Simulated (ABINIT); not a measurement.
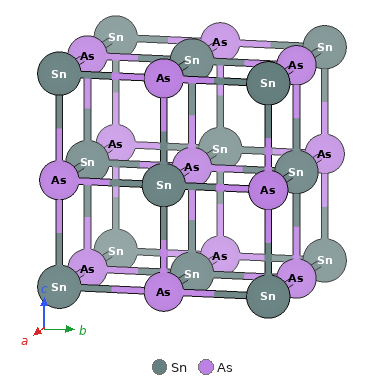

System: SnAs, space group Fm-3m (No. 225). The picture shows the conventional cell.

The given structure:
```cif
data_structure
_symmetry_space_group_name_H-M 'P 1'
_symmetry_Int_Tables_number 1
_cell_length_a 4.0171
_cell_length_b 4.0171
_cell_length_c 4.0171
_cell_angle_alpha 60.000
_cell_angle_beta 60.000
_cell_angle_gamma 60.000
_cell_volume 45.84
loop_
_atom_site_label
_atom_site_type_symbol
_atom_site_fract_x
_atom_site_fract_y
_atom_site_fract_z
_atom_site_occupancy
Sn1 Sn 0.00000 0.00000 0.00000 1
As1 As 0.50000 0.50000 0.50000 1
```

Calculation (ABINIT 10.8.3): plane-wave DFT, no spin polarisation; energies at scaled volumes of the given cell, shape and fractions fixed, counted from the fit's minimum, third-order Birch-Murnaghan fit. Level: revPBE with D4.

k mesh 8×8×8; occupations Fermi–Dirac; smearing width 0.05 eV; potentials JTH PAW PBE v2.0; wave cutoff 598.7 eV; program settings ecut fine grid 1197.3 eV.

What does the calculation give for the energy against volume? The volume takes the values 21.54, 22.00, 22.46, 22.92, 23.38, 23.84, 24.29 Å³/atom.

A third-order Birch–Murnaghan fit gives V0 = 23.22 Å³/atom, B0 = 70.9 GPa and B′ = 4.6. The energy is 30.75 meV/atom at volume 21.54 Å³/atom and 10.17 meV/atom at 24.29 Å³/atom; the lowest computed point is at volume 23.38 Å³/atom (0.25 meV/atom), in a single well.

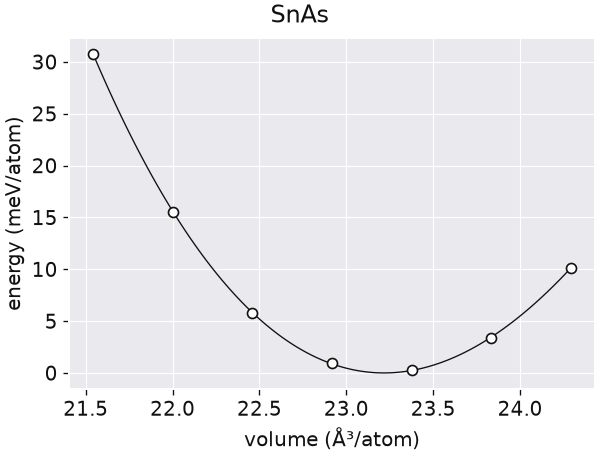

Limits of the calculation: pressures at fixed basis lie under the slope of the energies.

The revPBE+D4 equation of state behind this (2 atoms in its input) needed 3.8 min on one thread of Arm Neoverse V1. The host was shared, so the time is rough.
